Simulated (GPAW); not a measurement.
# What local fields do to NaI

NaI, cubic, space group Fm3̄m (No. 225); a = 6.473 Å. The response was computed with LDA in GPAW, with local fields in the random-phase approximation (RPA), on a mesh of 14 × 14 × 14 k-points, with Lorentzian lines of 0.20 eV full width, widened afterwards by a Gaussian of 0.29 eV to dampen the ripples of the k-mesh.

The dashed curve comes from the same bands and matrix elements, but takes the inner field as uniform.

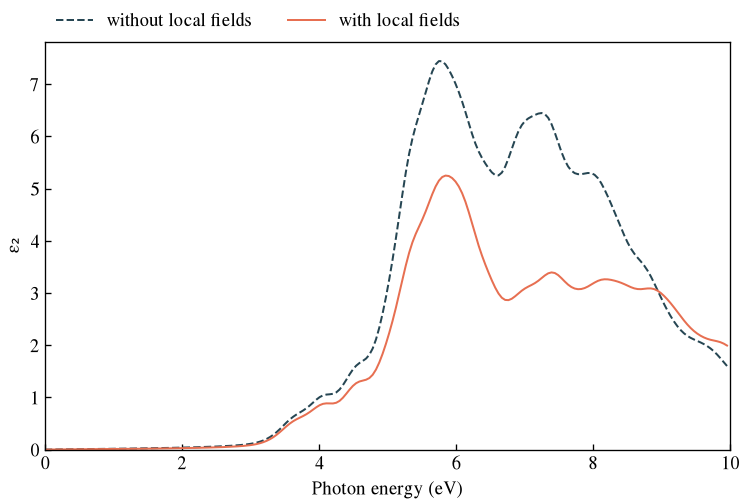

Local fields take the electrons' dielectric constant ε∞ from 3.83 to 3.17, a change of −17.3 %. Over the range shown they shrink the area under ε₂ by 31 %. The tallest peak of ε₂ stays near 5.8 eV while its height goes from 7.44 to 5.25.

Small bumps, above all near the onset, can be left over from the k-mesh. The attraction between electron and hole is left out; it would move strength to lower energies. The gap of LDA is as a rule too small: direct transitions that show just above it here may need more energy in the real crystal. Spin–orbit coupling, sizeable for I, isn't included.

Measured cost of this study's runs, whether or not they are used above (GPAW, LDA, NaI, 2 atoms, cutoff 450 eV), all on 1 thread of Arm Neoverse V1, shared host:

| run | k-mesh | local-field cutoff | wall time |
| --- | --- | --- | --- |
| SCF | 6×6×6 | – | 5.8 s |
| states at fixed density | 14×14×14 | – | 3.1 min |
| dielectric function | 14×14×14 | 60 eV | 13 s |

Each time is that of one step. Some steps read the files of earlier runs, which need not all be listed here.
